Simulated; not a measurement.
Single-point calculation, with input and output: Cs₂KScI₆

Cs₂KScI₆ (Fm-3m, 10 atoms in the cell), computed with DFT r2SCAN, scalar-relativistic, plane waves, PAW, no spin polarisation.

The structure derives from a Materials Project entry.

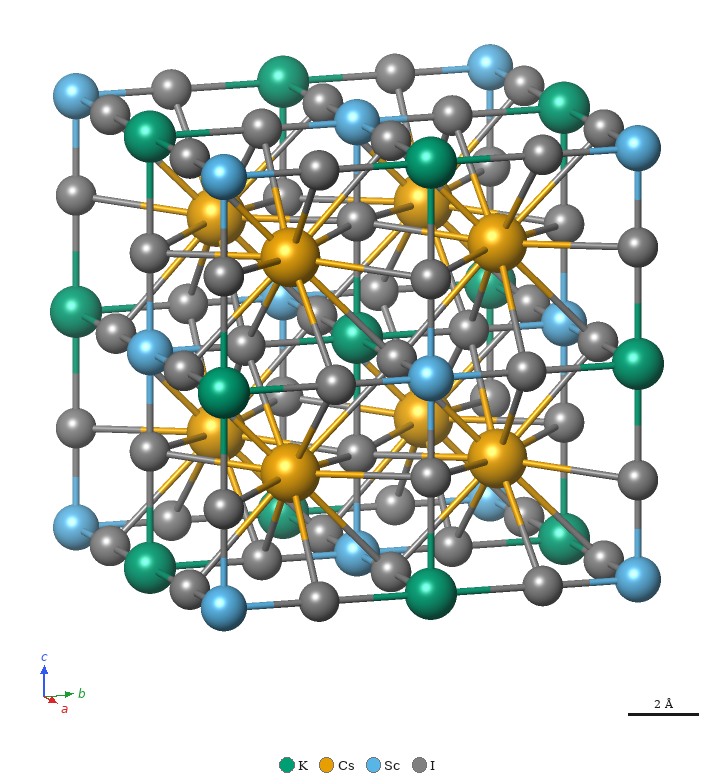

Fig. 1: The structure as given in the input (ball-and-stick view of the cell 4 times as large as that of the calculation, set on its symmetry axes, seen slightly off an axis).

### The input
```yaml
crystal:
  lattice:
    - [0.0, 6.293804, 6.293804]
    - [6.293804, 0.0, 6.293804]
    - [6.293804, 6.293804, 0.0]
  atoms:
    - { symbol: K, position: [0.5, 0.5, 0.5] }
    - { symbol: Cs, position: [0.75, 0.75, 0.75] }
    - { symbol: Cs, position: [0.25, 0.25, 0.25] }
    - { symbol: Sc, position: [0.0, 0.0, 0.0] }
    - { symbol: I, position: [0.769968, 0.230032, 0.230032] }
    - { symbol: I, position: [0.230032, 0.230032, 0.769968] }
    - { symbol: I, position: [0.230032, 0.769968, 0.769968] }
    - { symbol: I, position: [0.230032, 0.769968, 0.230032] }
    - { symbol: I, position: [0.769968, 0.230032, 0.769968] }
    - { symbol: I, position: [0.769968, 0.769968, 0.230032] }
basis:
  ecutwfc: 500
kpoints:
  mp_grid: { grid: [4, 4, 4] }
hamiltonian:
  xc: r2scan
scf:
  occupations: { method: gaussian, width: 0.1 }
output:
  forces: true
  stress: true
  eigenvalues: true
```

Run on 2 threads of AMD EPYC (Zen 3), 189 GiB of memory available, shared host.

Command:
```bash
dft run input.yaml --threads 2 --pin off --max-ram 5120MiB --backend cpu --events-out ev --progress --plain --runs-dir out
```

### Output
```
Engine: dft, x86_64-unknown-linux-gnu
Pseudopotentials: kind: paw
Pseudopotential: K, paw, valence charge 9, recommended cutoff 500 eV (meta_gga), K.paw
Pseudopotential: Cs, paw, valence charge 9, recommended cutoff 500 eV (meta_gga), Cs.paw
Pseudopotential: Sc, paw, valence charge 11, recommended cutoff 500 eV (meta_gga), Sc.paw
Pseudopotential: I, paw, valence charge 17, recommended cutoff 500 eV (meta_gga), I.paw
Functional definition: r2SCAN
  parameter k0 = 0.174
  parameter k1 = 0.065
  parameter a1 = 4.9479
  exchange = r2scan_x(k0 = k0, k1 = k1, a1 = a1)
  correlation = r2scan_c
Crystal: 10 atoms, lattice volume = 498.620 Å³
Basis set: ecut = 500 eV, 12627 PW (Γ), exchange–correlation on 288×288×288 points (64 copies of the dense FFT grid, shifted against one another)
Bands: 84, of which v1, the nominal top of the filled ones, is band 70 counted from 1 (69 counted from 0)
Symmetry: 48 space group operations
Space group: Fm-3m (ITA 225), of the structure as read, at distance tolerance 7.9e-5 Å
k-points: 8 of 64
Non-local potential: K, projectors of the file, l = 0: 3, l = 1: 2, l = 2: 2
Non-local potential: Cs, projectors of the file, l = 0: 3, l = 1: 2, l = 2: 2, l = 3: 2
Non-local potential: Sc, projectors of the file, l = 0: 3, l = 1: 2, l = 2: 3, l = 3: 1
Non-local potential: I, projectors of the file, l = 0: 2, l = 1: 2, l = 2: 2, l = 3: 2
PAW form: soft (Blöchl's): semilocal exchange-correlation on the pseudo side does not see the compensation charge
PAW frozen core: K, regenerated for the run's functional (the file was generated under x = pbe(κ = 0.804, μ = 0.2195149727645171), c = pbe(β = 0.06672455060314922))
PAW frozen core: Cs, regenerated for the run's functional (the file was generated under x = pbe(κ = 0.804, μ = 0.2195149727645171), c = pbe(β = 0.06672455060314922))
PAW frozen core: Sc, regenerated for the run's functional (the file was generated under x = pbe(κ = 0.804, μ = 0.2195149727645171), c = pbe(β = 0.06672455060314922))
PAW frozen core: I, regenerated for the run's functional (the file was generated under x = pbe(κ = 0.804, μ = 0.2195149727645171), c = pbe(β = 0.06672455060314922))
PAW one-centre angular grid: K, 302 points (default); XC on 160 Gauss nodes
PAW one-centre angular grid: Cs, 302 points (default); XC on 160 Gauss nodes
PAW one-centre angular grid: Sc, 590 points (default); XC on 160 Gauss nodes
PAW one-centre angular grid: I, 590 points (default); XC on 160 Gauss nodes
Initial density: superposition of atomic densities (neutral atoms: chi_scale 0, normalization atom), corrected by the library's trained network
Initial wavefunctions: pseudopotential atomic-orbital guess
Functional: x = r2scan, c = r2scan; τ floored in thin density (d = 2e-4 eV/Å³)
SCF iter   1: F=—  HF=-60239.415038 eV  |F-HF|=—  |Δ(HF+E_count)|=         —  Δρ=4.40e-3  dr2=2.33e-1  dr2_τ=7.90e-3  ethr=1.77e-3  ⟨swp⟩=10.2  Hψ=2968  notcnv=0  defer=3
preconditioner: auto → Resta (q_TF=auto, 2.208 Å⁻¹)  ε∞=2.7  [insulator: Δε(μ)=3.056 eV  Ē_g=10.490 eV  σ=0.100 eV  W_gap=1.00  n_scr=88 (ndim 8)  ℏωp=13.5 eV  f_vac=0.164  D(μ)=0.00/eV (n_scr^D=0)  ε∞_Penn≈2.7]
SCF iter   2: F=—  HF=-60239.437215 eV  |F-HF|=—  |Δ(HF+E_count)|=   2.22e-2  Δρ=1.73e-3  dr2=2.50e-2  dr2_τ=3.63e-3  ethr=1.66e-4  ⟨swp⟩=3.6  Hψ=1424  notcnv=0  defer=71
SCF iter   3: F=—  HF=-60239.435046 eV  |F-HF|=—  |Δ(HF+E_count)|=   2.17e-3  Δρ=7.98e-4  dr2=2.75e-3  dr2_τ=1.52e-4  ethr=1.78e-5  ⟨swp⟩=2.0  Hψ=945  notcnv=0  defer=47
automatic band count: iteration 3 solves 81 bands in place of 84: the levels show a gap, and the empty bands left out lie too high to hold charge; the band table lists the bands solved (type scf.n_extra_bands for more)
SCF iter   4: F=—  HF=-60239.435434 eV  |F-HF|=—  |Δ(HF+E_count)|=   3.87e-4  Δρ=2.35e-4  dr2=2.09e-4  dr2_τ=2.21e-5  ethr=1.96e-6  ⟨swp⟩=2.0  Hψ=833  notcnv=0  defer=47
SCF iter   5: F=—  HF=-60239.435535 eV  |F-HF|=—  |Δ(HF+E_count)|=   1.01e-4  Δρ=5.13e-5  dr2=1.46e-5  dr2_τ=1.67e-6  ethr=1.49e-7  ⟨swp⟩=2.0  Hψ=1139  notcnv=0  defer=47
SCF iter   6: F=—  HF=-60239.435742 eV  |F-HF|=—  |Δ(HF+E_count)|=   2.07e-4  Δρ=1.31e-5  dr2=1.16e-6  dr2_τ=6.23e-8  ethr=1.04e-8  ⟨swp⟩=2.1  Hψ=1083  notcnv=0  defer=47
SCF iter   7: F=-60239.435743 eV  HF=-60239.435743 eV  |F-HF|=5.06e-8  |Δ(HF+E_count)|=   6.74e-7  Δρ=3.09e-6  dr2=5.67e-8  dr2_τ=3.61e-9  ethr=7.14e-11  ⟨swp⟩=12.9  Hψ=3426  notcnv=0
SCF 1 converged in 7 iterations: F = -60239.435743 eV  dr2 = 5.67e-8
  greatest PAW one-centre occupation: 0.999 electrons in one spin orbital (limit 2), on the I atom at site 9 (counted from 0), in its partial waves of l = 2
```

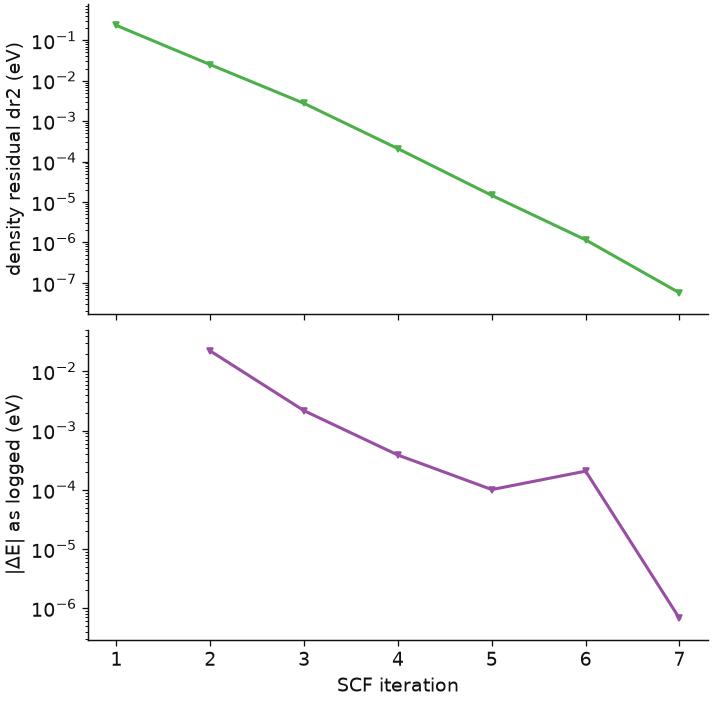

Fig. 2: Convergence of the self-consistent field: density residual dr2 and size of the energy change against the SCF iteration. The residual falls at every step.

```
SCF converged after 7 iterations
Free energy (F): -60239.435743 eV
Harris-Foulkes:  -60239.435743 eV  (|F-HF|=5.06e-8)
Internal energy: -60239.435743 eV  (E = F + TS)
E sigma→0 (E₀):  -60239.435743 eV
Fermi energy:    3.975543 eV
--- Per-component energies (eV) ---
  E_band       = -3059.797695
  E_kinetic    = 1928.001035
  E_local      = -17312.901077  (includes V_loc(G=0)·N_el)
  E_nonlocal   = -391.092905
  E_hartree    = 8415.708267
  E_xc         = -1285.061602
  E_vxc        = -1442.764898  (∫ρ·V_xc dr)
  E_paw        = -40973.395848  (= ΣΔE_a)
  E_vpaw       = -2756.622056  (= ΣTr[D̂ρ^β])
  E_aug_tail   = -0.000178  (compensation charges beyond the density's cutoff)
  E_vtau       = 84.167970  (kinetic-family band-sum trace: ∫τ·v_τ [+ j·A + Jᵃ·Aᵃ] dr)
  E_ewald      = -10620.796835
  E_core_change = 0.103399  (= ΣΔE_core)
  E_smearing   = -0.000000  (= −TS)
  E_closure    = 0.000000  (closes the sum)
  Σ components = -60239.435743   (vs F -60239.435743, Δ=0.00e0)
--- Forces (eV/Å), atoms counted from 1 ---
  atom   1  K      0.00000000     0.00000000     0.00000000
  atom   2  Cs    -0.00000000     0.00000000    -0.00000000
  atom   3  Cs    -0.00000000     0.00000000     0.00000000
  atom   4  Sc    -0.00000000     0.00000000     0.00000000
  atom   5  I      0.02817079    -0.00000000     0.00000000
  atom   6  I      0.00000000     0.00000000     0.02817079
  atom   7  I     -0.02817079     0.00000000    -0.00000000
  atom   8  I      0.00000000     0.02817079     0.00000000
  atom   9  I     -0.00000000    -0.02817079     0.00000000
  atom  10  I      0.00000000     0.00000000    -0.02817079
  max |Σ_I F_I| component: 2.78e-17 eV/Å
--- Stress (GPa, compression-positive) ---
       -0.416517      -0.000000      -0.000000
       -0.000000      -0.416517      -0.000000
        0.000000      -0.000000      -0.416517
  P = ⅓ Tr σ = -0.4165 GPa (-4.165 kbar)
--- Band table (eV; the first three rows and the last of 8) ---
  k-point 0: bands = ["-49.0047", "-41.6338", "-41.6338", "-41.6338", "-41.6334", "-41.6334", "-41.6333", "-41.6069", "-41.6069", "-41.6069", "-41.6064", "-41.6064", "-41.6064", "-41.6063", "-41.6063", "-41.6063", "-41.6059", "-41.6059", "-41.6059", "-41.5532", "-41.5531", "-41.5531", "-41.5531", "-41.5530", "-41.5530", "-41.5523", "-41.5523", "-41.5522", "-41.5522", "-41.5522", "-41.5519", "-27.5683", "-26.5881", "-26.5881", "-26.5881", "-18.7141", "-18.7132", "-10.3569", "-10.3569", "-10.3569", "-9.0515", "-8.6093", "-8.6093", "-8.6093", "-8.5538", "-8.5538", "-5.1557", "-5.1557", "-5.1557", "-5.1388", "-5.1388", "-5.1388", "-0.4776", "0.6267", "0.6267", "0.6267", "0.8154", "0.8154", "0.8154", "1.0826", "1.0826", "1.9736", "1.9736", "1.9736", "2.3102", "2.3102", "2.3102", "2.6152", "2.6152", "2.6152", "5.3575", "5.3575", "5.3575", "6.5554", "6.5554", "6.9523", "7.8293", "7.8547", "7.8547", "8.0109", "8.3221"]
  k-point 1: bands = ["-49.0047", "-41.6338", "-41.6338", "-41.6338", "-41.6335", "-41.6335", "-41.6333", "-41.6069", "-41.6069", "-41.6069", "-41.6065", "-41.6064", "-41.6064", "-41.6063", "-41.6063", "-41.6063", "-41.6059", "-41.6059", "-41.6059", "-41.5532", "-41.5531", "-41.5531", "-41.5531", "-41.5530", "-41.5530", "-41.5523", "-41.5523", "-41.5522", "-41.5522", "-41.5522", "-41.5519", "-27.5683", "-26.5881", "-26.5881", "-26.5881", "-18.7139", "-18.7133", "-10.3596", "-10.3565", "-10.3565", "-9.0103", "-8.6581", "-8.6262", "-8.6262", "-8.5388", "-8.5388", "-5.1503", "-5.1503", "-5.1424", "-5.1383", "-5.1383", "-5.1316", "-0.3361", "0.5306", "0.7045", "0.7045", "0.8332", "0.8809", "0.8809", "1.0711", "1.0711", "1.8410", "1.8410", "1.9789", "2.0341", "2.2565", "2.2565", "2.4863", "2.4863", "2.5361", "5.3920", "5.4232", "5.4232", "6.5414", "6.5414", "7.3928", "8.0811", "8.1459", "8.1459", "8.2392", "8.6376"]
  k-point 2: bands = ["-49.0047", "-41.6338", "-41.6338", "-41.6338", "-41.6335", "-41.6335", "-41.6333", "-41.6069", "-41.6069", "-41.6069", "-41.6065", "-41.6064", "-41.6064", "-41.6063", "-41.6063", "-41.6063", "-41.6059", "-41.6059", "-41.6059", "-41.5532", "-41.5531", "-41.5531", "-41.5531", "-41.5530", "-41.5530", "-41.5523", "-41.5523", "-41.5522", "-41.5522", "-41.5521", "-41.5519", "-27.5683", "-26.5881", "-26.5881", "-26.5881", "-18.7136", "-18.7136", "-10.3623", "-10.3561", "-10.3561", "-8.9535", "-8.7225", "-8.6387", "-8.6387", "-8.5282", "-8.5282", "-5.1423", "-5.1423", "-5.1404", "-5.1404", "-5.1273", "-5.1263", "-0.1499", "0.4038", "0.8243", "0.8243", "0.8947", "0.9188", "0.9188", "1.0788", "1.0788", "1.6152", "1.6713", "1.6713", "2.1222", "2.2250", "2.2250", "2.3490", "2.3490", "2.4296", "5.4175", "5.4789", "5.4789", "6.5393", "6.5393", "8.0437", "8.1226", "8.5642", "8.6531", "8.6531", "8.7142"]
  k-point 7: bands = ["-49.0047", "-41.6338", "-41.6338", "-41.6338", "-41.6335", "-41.6335", "-41.6333", "-41.6069", "-41.6069", "-41.6068", "-41.6064", "-41.6064", "-41.6064", "-41.6063", "-41.6063", "-41.6063", "-41.6059", "-41.6059", "-41.6059", "-41.5532", "-41.5531", "-41.5531", "-41.5531", "-41.5530", "-41.5530", "-41.5523", "-41.5523", "-41.5522", "-41.5522", "-41.5522", "-41.5519", "-27.5683", "-26.5881", "-26.5881", "-26.5881", "-18.7136", "-18.7136", "-10.3582", "-10.3573", "-10.3573", "-8.9753", "-8.6902", "-8.6154", "-8.6154", "-8.5868", "-8.5352", "-5.1360", "-5.1360", "-5.1326", "-5.1318", "-5.1310", "-5.1304", "-0.1073", "0.5310", "0.8165", "0.8165", "0.8690", "0.8690", "0.9207", "1.0192", "1.1318", "1.7629", "1.7629", "1.8617", "1.9625", "1.9625", "2.0495", "2.0867", "2.3936", "2.3936", "5.4619", "5.4619", "5.5810", "6.2371", "6.5364", "8.7406", "8.7406", "8.7782", "8.9159", "9.0906", "9.0967"]
```

### Results in brief

- outcome: converged
- space group (tolerance 0.01 Å): Fm-3m (225)
- electrons treated: 140
- free energy: −60239.4357 eV
- Fermi energy: 3.976 eV
- gap on the k-point mesh: 2.72 eV
- pressure: −0.42 GPa
- largest force (length of the vector): 0.028 eV/Å
- wall time: 45 s (CPU time 82 s)
- peak memory: 2.7 GiB
